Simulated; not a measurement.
Ta

```cif
data_structure
_symmetry_space_group_name_H-M 'P 1'
_symmetry_Int_Tables_number 1
_cell_length_a 3.3020
_cell_length_b 3.3020
_cell_length_c 3.3020
_cell_angle_alpha 90.000
_cell_angle_beta 90.000
_cell_angle_gamma 90.000
_cell_volume 36.00
loop_
_atom_site_label
_atom_site_type_symbol
_atom_site_fract_x
_atom_site_fract_y
_atom_site_fract_z
_atom_site_occupancy
Ta1 Ta 0.00000 0.00000 0.00000 1
Ta2 Ta 0.50000 0.50000 0.50000 1
```

Space group Im-3m.

Theory: Kohn-Sham DFT of a periodic cell, PBEsol0, built-in PAW.

### What will maps of the valence pseudo-density and electron localisation function show?

Ta–Ta (2.86 Å): the density is about 0.3 e/Å³ at the midpoint; the ELF is about 0.25 at the midpoint: no localised pair shows between them.

### Metal or insulator at this level of theory?

It is metallic or semimetallic at this level of theory: no gap opens.

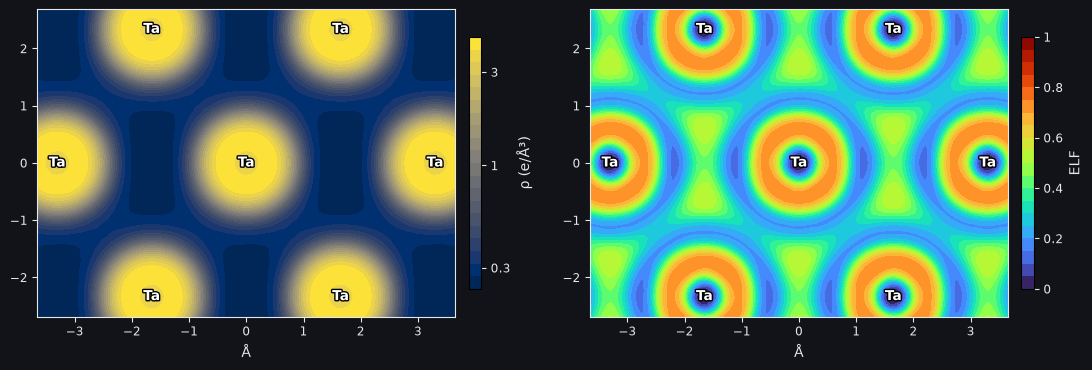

Computed valence pseudo-density and electron localisation function on the (011̄) plane of the conventional cell, in this order. 

The density is the valence pseudo-density of a PAW calculation; it isn't the true density close to the nuclei.

Run time: the PBEsol0 cell relaxation behind this took 26 s (wall time) on 2 threads of Intel Xeon at 2.7 GHz, with a peak memory of 0.63 GiB. Launch command: `dft run input.yaml --threads 2 --pin off --max-ram 5632MiB --backend cpu --events-out ev --progress --plain --runs-dir out`. The host was shared, and the program was a development build.
